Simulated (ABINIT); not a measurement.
# Bands of LiCNO along high-symmetry lines

LiCNO in the trigonal space group R3m; a = 3.288 Å and c = 14.286 Å. These bands were taken from a PBEsol calculation by ABINIT (a plane-wave cutoff of 1007 eV). Dots are the computed points. Zero is the top of the valence band.

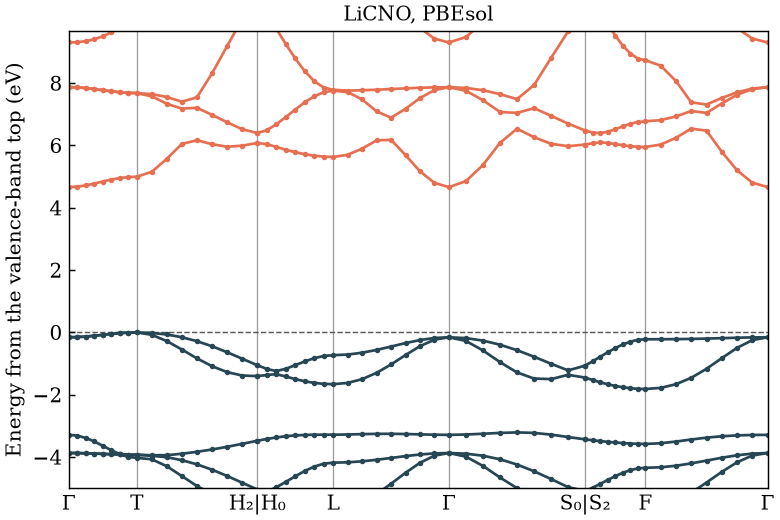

## Questions

1. Where on the path does the valence band peak?
2. Where does the lowest empty state lie?
3. Is the gap on this path direct, and how large is it?

## Answers

1. At T.
2. At Γ.
3. Indirect, 4.66 eV; the smallest vertical gap is 4.82 eV.

Gaps from PBEsol tend to fall short of measured ones, often by a third or more. The structure is taken as given: this run doesn't tell whether it is the form that the compound takes at room conditions.

Wall times in the study that this comes from, which may hold more runs than are used here (ABINIT, PBEsol, LiCNO, 4 atoms, cutoff 37 Ha), all on 4 MPI ranks of Intel Xeon 6975P-C (Granite Rapids), shared host:

| run | k-mesh | wall time |
| --- | --- | --- |
| SCF | 8×8×8 | 61 s |
| bands | – | 21 s |

Each time is that of one step. Some steps read the files of earlier runs, which need not all be listed here.
